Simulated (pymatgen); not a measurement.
# Ca₄As₂O with part of its As replaced by N

Ca₄As₂O in the tetragonal space group I4/mmm; a = 4.546 Å and c = 15.406 Å (computed by DFT). Kinematic patterns for Cu Kα radiation (1.5418 Å), with 5 %, 30 % and 50 % of the As atoms replaced at random by N. Each pattern is scaled to its strongest line.

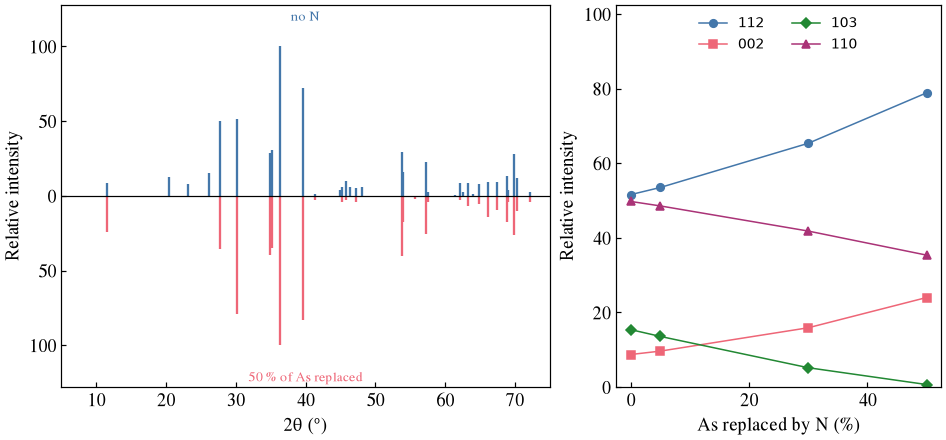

(112) at 30.12° changes most, from 52 % of the strongest line to 79 %. N has 7 electrons, As 33, so the site scatters X-rays less strongly, and lines in which it adds to or cancels the other atoms grow or fade. The cell was kept fixed, so the lines stay where they are; in a real solid solution the lattice constants would change too and shift them. Whether Ca₄As₂O takes this structure at room conditions isn't tested here.

Measured cost of the runs behind these results (pymatgen, X-ray powder pattern, Ca4As2O): 4 runs, 1.3 s each, on 1 thread of Arm Neoverse V2, shared host.
